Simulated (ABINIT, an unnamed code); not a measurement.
# AlN (P6_3mc): elastic constants by linear response

Wanted: the second derivatives of the energy of AlN (P6_3mc) by strain, field and displacement.

Program: ABINIT 10.8.3. Level of theory: DFT LDA, scalar-relativistic, plane waves, PseudoDojo norm-conserving pseudopotentials. Results are calculated unless marked as measured.

The database entry behind the starting cell differs from later determinations by our own check (inner coordinate u about 0.002 short), so it need not match the best structure at ambient conditions.

### Step 1. Starting point

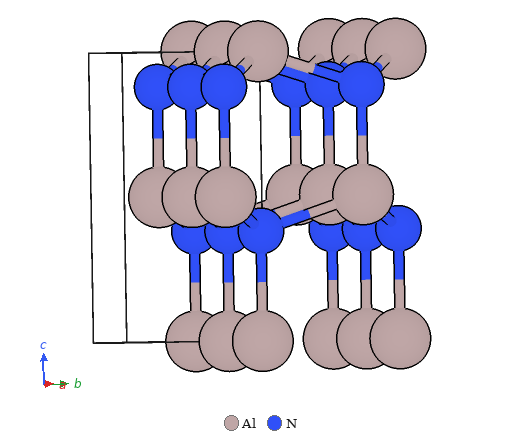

The starting structure, seen slightly off an axis (aluminium light grey, nitrogen blue). 3×2×1 cells are drawn. Some periodic images of atoms are drawn too.

As a file:

```
Al N
1.0
     3.11300    0.00000    0.00000
    -1.55650    2.69594    0.00000
     0.00000    0.00000    4.98100
Al N
2 2
Direct
  0.33333 0.66667 0.00000
  0.66667 0.33333 0.50000
  0.33333 0.66667 0.38000
  0.66667 0.33333 0.88000
```

### Step 2. A first look

A first run with smearing and empty bands tells whether the crystal has a gap, which decides between fixed occupations and smearing later on.

The database cell was scaled to 100 % of its volume, and the volume is held; all results are those of this cell.

probe.abi reads:

```
# ground state
tolvrs 1.0d-08
prtden 1
prtwf 1

# basis, mesh and filling
ecut 51.0
ecutsm 3.0
ngkpt 6 6 4
nshiftk 1
shiftk 0.0 0.0 0.0
istwfk *1
occopt 7
tsmear 0.005
nband 14
nstep 100
diemac 9.0
prtebands 0
prtgsr 0
useylm 1

# cell and atoms
acell 3*1.0 Angstrom
rprim 
    3.112999999 0.0 0.0
    -1.556499999 2.695937081 0.0
    0.0 0.0 4.981
ntypat 2
znucl 13 7
natom 4
typat 1 1 2 2
xred 
    1/3 2/3 0.0
    2/3 1/3 0.5
    1/3 2/3 0.3800000000
    2/3 1/3 0.8800000000
pp_dirpath "./pseudo"
pseudos "Al.upf, N.upf"
```

Started as:

```sh
> OMP_NUM_THREADS=1 mpirun -n 8 abinit probe.abi > probe.log
```

Numbers of over 12 decimals in the logs are rounded to 6 here.

probe.abo, the main output file:

```text
[banners, grids, parts of the stress and lines that vanish by symmetry left out]
- input  file    -> probe.abi
- output file    -> probe.abo
- root for input  files -> probei
[...]
Symmetries : space group P6_3 m c (#186); Bravais hP (primitive hexag.)
[...]
mpw =        4962          nfft =      102400          nkpt =          21
[...]
== DATASET  1 ==================================================================
[...]
cutoff_energies: {ecut:  51.0, pawecutdg:  -1.0, }
[...]
ETOT  1  -25.344977792367    -2.534E+01 8.616E-02 1.740E+03
 ETOT  2  -25.360680843743    -1.570E-02 2.458E-02 1.706E+03
 ETOT  3  -25.685271399045    -3.246E-01 5.248E-02 3.143E+00
 ETOT  4  -25.686522356275    -1.251E-03 1.719E-02 2.229E-01
 ETOT  5  -25.686553659888    -3.130E-05 2.454E-03 3.704E-03
 ETOT  6  -25.686554341127    -6.812E-07 2.529E-03 3.320E-04
 ETOT  7  -25.686554414860    -7.373E-08 2.971E-04 3.786E-06
 ETOT  8  -25.686554415712    -8.525E-10 2.602E-04 1.953E-07
 ETOT  9  -25.686554415754    -4.167E-11 4.397E-04 2.884E-09
 At SCF step    9       vres2   =  2.88E-09 < tolvrs=  1.00E-08 =>converged.
[...]
sigma(1 1)=  2.17980469E-04  sigma(3 2)=  0.00000000E+00
  sigma(2 2)=  2.17980469E-04  sigma(3 1)=  0.00000000E+00
  sigma(3 3)=  1.58589262E-04  sigma(2 1)= -4.79103124E-13
[...]
convergence: {deltae: -4.167E-11, res2:  2.884E-09, residm:  4.397E-04, diffor: null, }
etotal    :  -2.56865544E+01
[...]
sigma(1 1)=  2.17980469E-04  sigma(3 2)=  0.00000000E+00
  sigma(2 2)=  2.17980469E-04  sigma(3 1)=  0.00000000E+00
  sigma(3 3)=  1.58589262E-04  sigma(2 1)= -4.79103124E-13
[...]
- sigma(1 1)=  6.41320681E+00  sigma(3 2)=  0.00000000E+00
- sigma(2 2)=  6.41320682E+00  sigma(3 1)=  0.00000000E+00
- sigma(3 3)=  4.66585718E+00  sigma(2 1)= -1.40957006E-08
[...]
fcart      6.4080985676E-28  4.7567795557E-28 -2.2424098678E-03
           strten      2.1798046892E-04  2.1798046914E-04  1.5858926206E-04
================================================================================

[key lines of the parts left out:]
pressure_GPa:  -5.8308E+00
```

It took 14 s on 8 MPI ranks of Arm Neoverse N1, shared host; 1.8 min of CPU time.

Numbers from this step:

```
volume per atom   : 10.45 Å³
pressure          : -5.831 GPa
gap on the k-mesh : 4.255 eV
```

A gap of 4.3 eV opens on this mesh, so the crystal is taken as an insulator.

### Step 3. Relaxation

The volume is held at its measured value; what symmetry leaves free is relaxed.

relax.abi reads:

```
# relaxation
ionmov 2
optcell 3
dilatmx 1.08
ntime 40
tolmxf 1.0d-05
tolvrs 1.0d-14
prtwf 0
prtden 0
chksymtnons 0

# basis, mesh and filling
ecut 51.0
ecutsm 3.0
ngkpt 9 9 4
nshiftk 1
shiftk 0.0 0.0 0.0
istwfk *1
occopt 1
nband 8
nstep 100
diemac 9.0
prtebands 0
prtgsr 0
useylm 1

# cell and atoms
acell 3*1.0 Angstrom
rprim 
    3.112999999 0.0 0.0
    -1.556499999 2.695937081 0.0
    0.0 0.0 4.981
ntypat 2
znucl 13 7
natom 4
typat 1 1 2 2
xred 
    1/3 2/3 0.0
    2/3 1/3 0.5
    1/3 2/3 0.3800000000
    2/3 1/3 0.8800000000
pp_dirpath "./pseudo"
pseudos "Al.upf, N.upf"
```

Started as:

```sh
> OMP_NUM_THREADS=1 mpirun -n 8 abinit relax.abi > relax.log
```

relax.abo, the main output file:

```text
[banners, grids, parts of the stress and lines that vanish by symmetry left out]
- input  file    -> relax.abi
- output file    -> relax.abo
- root for input  files -> relaxi
[...]
Symmetries : space group P6_3 m c (#186); Bravais hP (primitive hexag.)
[...]
mpw =        6207          nfft =      145800          nkpt =          36
[...]
== DATASET  1 ==================================================================
[...]
cutoff_energies: {ecut:  51.0, pawecutdg:  -1.0, }
[...]
ETOT  1  -25.364541495172    -2.536E+01 2.356E-01 1.981E+03
 ETOT  2  -25.486044333305    -1.215E-01 6.357E-04 1.482E+03
 ETOT  3  -25.684894479719    -1.989E-01 2.014E-03 1.473E+01
 ETOT  4  -25.686576874778    -1.682E-03 2.146E-05 2.324E-01
 ETOT  5  -25.686606036408    -2.916E-05 3.777E-07 3.731E-04
[...]
At SCF step   11       vres2   =  6.89E-15 < tolvrs=  1.00E-14 =>converged.
[...]
sigma(1 1)=  2.18139139E-04  sigma(3 2)=  0.00000000E+00
  sigma(2 2)=  2.18139139E-04  sigma(3 1)=  0.00000000E+00
  sigma(3 3)=  1.57867120E-04  sigma(2 1)= -4.79132310E-13
[...]
convergence: {deltae: -3.979E-13, res2:  6.888E-15, residm:  1.359E-15, diffor: null, }
etotal    :  -2.56866061E+01
[...]
ETOT  1  -25.686609423392    -2.569E+01 2.975E-03 3.391E-01
[...]
At SCF step    9       vres2   =  2.46E-15 < tolvrs=  1.00E-14 =>converged.
[...]
sigma(1 1)=  2.06637393E-04  sigma(3 2)=  0.00000000E+00
  sigma(2 2)=  2.06637393E-04  sigma(3 1)=  0.00000000E+00
  sigma(3 3)=  1.80996109E-04  sigma(2 1)= -4.76998994E-13
[...]
convergence: {deltae: -3.730E-13, res2:  2.456E-15, residm:  2.457E-16, diffor: null, }
etotal    :  -2.56866361E+01
[...]
ETOT  1  -25.686615366954    -2.569E+01 3.384E-07 3.903E-01
[...]
At SCF step    9       vres2   =  3.78E-15 < tolvrs=  1.00E-14 =>converged.
[...]
sigma(1 1)=  1.95898892E-04  sigma(3 2)=  0.00000000E+00
  sigma(2 2)=  1.95898892E-04  sigma(3 1)=  0.00000000E+00
  sigma(3 3)=  2.02221244E-04  sigma(2 1)= -4.75007704E-13
[...]
convergence: {deltae:  9.237E-14, res2:  3.780E-15, residm:  2.128E-16, diffor: null, }
etotal    :  -2.56866465E+01
[...]
ETOT  1  -25.686646403167    -2.569E+01 2.495E-08 7.390E-03
[...]
At SCF step    9       vres2   =  4.35E-16 < tolvrs=  1.00E-14 =>converged.
[...]
sigma(1 1)=  1.95848844E-04  sigma(3 2)=  0.00000000E+00
  sigma(2 2)=  1.95848844E-04  sigma(3 1)=  0.00000000E+00
  sigma(3 3)=  2.02536579E-04  sigma(2 1)= -4.74998249E-13
[...]
convergence: {deltae: -1.670E-13, res2:  4.355E-16, residm:  1.867E-19, diffor: null, }
etotal    :  -2.56866470E+01
[...]
ETOT  1  -25.686640257661    -2.569E+01 2.694E-06 9.467E-02
[...]
At SCF step    9       vres2   =  6.23E-15 < tolvrs=  1.00E-14 =>converged.
[...]
sigma(1 1)=  1.97654221E-04  sigma(3 2)=  0.00000000E+00
  sigma(2 2)=  1.97654222E-04  sigma(3 1)=  0.00000000E+00
  sigma(3 3)=  2.00103539E-04  sigma(2 1)= -4.75332763E-13
[...]
convergence: {deltae: -3.837E-13, res2:  6.228E-15, residm:  2.294E-18, diffor: null, }
etotal    :  -2.56866483E+01
[...]
ETOT  1  -25.686648305452    -2.569E+01 1.943E-10 2.522E-04
[...]
At SCF step    8       vres2   =  2.12E-15 < tolvrs=  1.00E-14 =>converged.
[...]
sigma(1 1)=  1.98362237E-04  sigma(3 2)=  0.00000000E+00
  sigma(2 2)=  1.98362237E-04  sigma(3 1)=  0.00000000E+00
  sigma(3 3)=  1.98860032E-04  sigma(2 1)= -4.75464426E-13
[...]
convergence: {deltae:  1.101E-13, res2:  2.116E-15, residm:  2.453E-18, diffor: null, }
etotal    :  -2.56866483E+01
[...]
ETOT  1  -25.686648321223    -2.569E+01 2.577E-11 4.006E-05
[...]
ETOT  7  -25.686648324265     1.883E-13 2.143E-17 1.580E-14
 ETOT  8  -25.686648324265     2.238E-13 7.199E-19 1.326E-16
 At SCF step    8       vres2   =  1.33E-16 < tolvrs=  1.00E-14 =>converged.
[...]
sigma(1 1)=  1.98532461E-04  sigma(3 2)=  0.00000000E+00
  sigma(2 2)=  1.98532461E-04  sigma(3 1)=  0.00000000E+00
  sigma(3 3)=  1.98539452E-04  sigma(2 1)= -4.75496356E-13
[...]
convergence: {deltae:  2.238E-13, res2:  1.326E-16, residm:  7.199E-19, diffor: null, }
etotal    :  -2.56866483E+01
[...]
At Broyd/MD step   7, gradients are converged :
[...]
sigma(1 1)=  1.98532461E-04  sigma(3 2)=  0.00000000E+00
  sigma(2 2)=  1.98532461E-04  sigma(3 1)=  0.00000000E+00
  sigma(3 3)=  1.98539452E-04  sigma(2 1)= -4.75496356E-13
[...]
- sigma(1 1)=  5.84102667E+00  sigma(3 2)=  0.00000000E+00
- sigma(2 2)=  5.84102668E+00  sigma(3 1)=  0.00000000E+00
- sigma(3 3)=  5.84123235E+00  sigma(2 1)= -1.39895858E-08
[...]
fcart      0.0000000000E+00  2.5388078698E-27  7.6342807098E-07
           strten      1.9853246122E-04  1.9853246144E-04  1.9853945200E-04
================================================================================

[key lines of the parts left out:]
pressure_GPa:  -5.8411E+00
Total energy (etotal) [Ha]= -2.56866483242650E+01
```

It took 1.8 min on 8 MPI ranks; 14 min of CPU time.

The steps of the relaxation:

```
step  energy less that of the first step (eV)  largest force (eV/Å)  volume (Å³)
   1                                   0.0000                0.1141        41.80
   2                                  -0.0008                0.0641        41.80
   3                                  -0.0011                0.0144        41.80
   4                                  -0.0011                0.0101        41.80
   5                                  -0.0011                0.0015        41.80
   6                                  -0.0011                0.0006        41.80
   7                                  -0.0011                0.0000        41.80
```

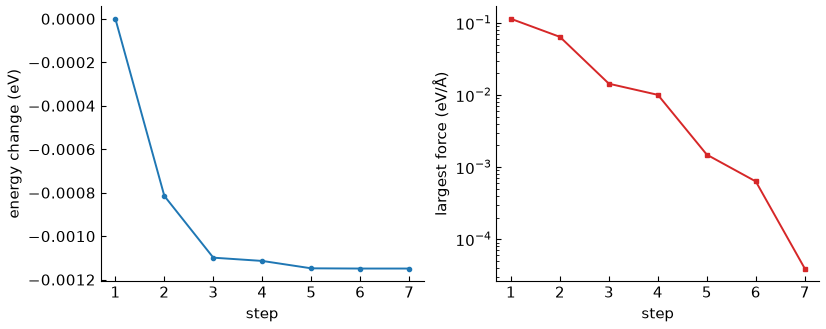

Energy and largest force along the relaxation.

```
conventional cell, symmetrised  before  after  change
                         a (Å)   3.113  3.111  -0.1 %
                         b (Å)   3.113  3.111  -0.1 %
                         c (Å)   4.981  4.988  +0.1 %
              volume (Å³/atom)   10.45  10.45  -0.0 %
```

Final coordinates:

```cif
data_structure
_symmetry_space_group_name_H-M 'P 1'
_symmetry_Int_Tables_number 1
_cell_length_a 3.1107
_cell_length_b 3.1107
_cell_length_c 4.9883
_cell_angle_alpha 90.000
_cell_angle_beta 90.000
_cell_angle_gamma 120.000
_cell_volume 41.80
loop_
_atom_site_label
_atom_site_type_symbol
_atom_site_fract_x
_atom_site_fract_y
_atom_site_fract_z
_atom_site_occupancy
Al1 Al 0.33333 0.66667 0.99928 1
Al2 Al 0.66667 0.33333 0.49928 1
N3 N 0.33333 0.66667 0.38072 1
N4 N 0.66667 0.33333 0.88072 1
```

Numbers from this step:

```yaml
pressure: -5.841 GPa
```

The volume changes by +0.0 % in this run and stands +0.0 % from the first cell.

### Step 4. Ground state

First-order wavefunctions inherit every error of the ground state, hence the very tight tolvrs. The mesh is shifted off Γ, since shifted meshes converge sums over the zone faster. ecutsm smooths the kinetic energy at the cutoff, which the strain response needs since the basis changes with the cell.

gs.abi reads:

```
# ground state
tolvrs 1.0d-16
prtden 1
prtwf 1

# basis, mesh and filling
ecut 51.0
ecutsm 3.0
ngkpt 9 9 4
nshiftk 1
shiftk 0.0 0.0 0.5
istwfk *1
occopt 1
nband 8
nstep 100
diemac 9.0
prtebands 0
prtgsr 0
useylm 1

# cell and atoms
acell 3*1.0 Angstrom
rprim 
    3.110720837 0.0 0.0
    -1.555360418 2.693963269 0.0
    0.0 0.0 4.988301639
ntypat 2
znucl 13 7
natom 4
typat 1 1 2 2
xred 
    1/3 2/3 -0.0007202130
    2/3 1/3 0.4992797870
    1/3 2/3 0.3807202130
    2/3 1/3 0.8807202130
pp_dirpath "./pseudo"
pseudos "Al.upf, N.upf"
```

Started as:

```sh
> OMP_NUM_THREADS=1 mpirun -n 8 abinit gs.abi > gs.log
```

gs.abo, the main output file:

```text
[banners, grids, parts of the stress and lines that vanish by symmetry left out]
- input  file    -> gs.abi
- output file    -> gs.abo
- root for input  files -> gsi
[...]
Symmetries : space group P6_3 m c (#186); Bravais hP (primitive hexag.)
[...]
mpw =        4940          nfft =      102400          nkpt =          24
[...]
== DATASET  1 ==================================================================
[...]
cutoff_energies: {ecut:  51.0, pawecutdg:  -1.0, }
[...]
ETOT  1  -25.372409549000    -2.537E+01 1.735E-01 1.409E+03
 ETOT  2  -25.479853310333    -1.074E-01 6.525E-04 1.074E+03
 ETOT  3  -25.685060374388    -2.052E-01 2.170E-03 9.629E+00
 ETOT  4  -25.686624775067    -1.564E-03 1.837E-05 1.219E-01
 ETOT  5  -25.686646588114    -2.181E-05 8.378E-07 2.080E-04
[...]
ETOT 12  -25.686646640137    -1.350E-13 3.312E-17 3.769E-15
 ETOT 13  -25.686646640137    -8.171E-14 1.361E-18 7.231E-19
 At SCF step   13       vres2   =  7.23E-19 < tolvrs=  1.00E-16 =>converged.
[...]
sigma(1 1)=  1.98543416E-04  sigma(3 2)=  0.00000000E+00
  sigma(2 2)=  1.98543415E-04  sigma(3 1)=  0.00000000E+00
  sigma(3 3)=  1.98356918E-04  sigma(2 1)= -4.75846534E-13
[...]
convergence: {deltae: -8.171E-14, res2:  7.231E-19, residm:  1.361E-18, diffor: null, }
etotal    :  -2.56866466E+01
[...]
sigma(1 1)=  1.98543416E-04  sigma(3 2)=  0.00000000E+00
  sigma(2 2)=  1.98543415E-04  sigma(3 1)=  0.00000000E+00
  sigma(3 3)=  1.98356918E-04  sigma(2 1)= -4.75846534E-13
[...]
- sigma(1 1)=  5.84134896E+00  sigma(3 2)=  0.00000000E+00
- sigma(2 2)=  5.84134895E+00  sigma(3 1)=  0.00000000E+00
- sigma(3 3)=  5.83586200E+00  sigma(2 1)= -1.39998884E-08
[...]
fcart     -5.4966802725E-28 -1.7983222397E-27 -1.2805378271E-06
           strten      1.9854341551E-04  1.9854341536E-04  1.9835691764E-04
================================================================================

[key lines of the parts left out:]
pressure_GPa:  -5.8395E+00
```

It took 11 s on 8 MPI ranks.

Read from the output:

- pressure: -5.840 GPa

The cell stands at -5.8 GPa, so the frequencies below are those of a cell under stress.

### Step 5. Empty bands

Empty bands on the ground state's density check that the gap assumed so far is there in this cell.

gap.abi reads:

```
# empty bands on the ground state's density
iscf -2
getden_filepath "gso_DEN"
tolwfr 1.0d-12
nbdbuf 2
prtwf 0

# basis, mesh and filling
ecut 51.0
ecutsm 3.0
ngkpt 9 9 4
nshiftk 1
shiftk 0.0 0.0 0.0
istwfk *1
occopt 1
nband 12
nstep 100
diemac 9.0
prtebands 0
prtgsr 0
useylm 1

# cell and atoms
acell 3*1.0 Angstrom
rprim 
    3.110720837 0.0 0.0
    -1.555360418 2.693963269 0.0
    0.0 0.0 4.988301639
ntypat 2
znucl 13 7
natom 4
typat 1 1 2 2
xred 
    1/3 2/3 -0.0007202130
    2/3 1/3 0.4992797870
    1/3 2/3 0.3807202130
    2/3 1/3 0.8807202130
pp_dirpath "./pseudo"
pseudos "Al.upf, N.upf"
```

Started as:

```sh
> OMP_NUM_THREADS=1 mpirun -n 8 abinit gap.abi > gap.log
```

gap.abo, the main output file:

```text
[banners, grids, parts of the stress and lines that vanish by symmetry left out]
- input  file    -> gap.abi
- output file    -> gap.abo
- root for input  files -> gapi
[...]
Symmetries : space group P6_3 m c (#186); Bravais hP (primitive hexag.)
[...]
mpw =        4962          nfft =      102400          nkpt =          36
[...]
== DATASET  1 ==================================================================
[...]
cutoff_energies: {ecut:  51.0, pawecutdg:  -1.0, }
[...]
-outvars: echo values of variables after computation
            acell      1.8897261259E+00  1.8897261259E+00  1.8897261259E+00 Bohr
================================================================================
```

Run time: 13 s. Hardware: 8 MPI ranks; 1.7 min of CPU time.

Numbers from this step:

- gap on the k-mesh: 4.240 eV

In this cell the gap on the mesh is 4.2 eV, direct, so fixed occupations hold.

(Continued in part 2 of 3.)

[Host names and launcher messages were left out of these logs when they were recorded.]

[Logs are printed without paths, hosts, clocks, repeated set-up lines and the standing remarks that a program may print on its own settings, such as how far it seeks lower states.]

[Hosts, paths, dates, database ids (printed as entryN), source tags and the programs' standing remarks are cut or masked in the printed files.]
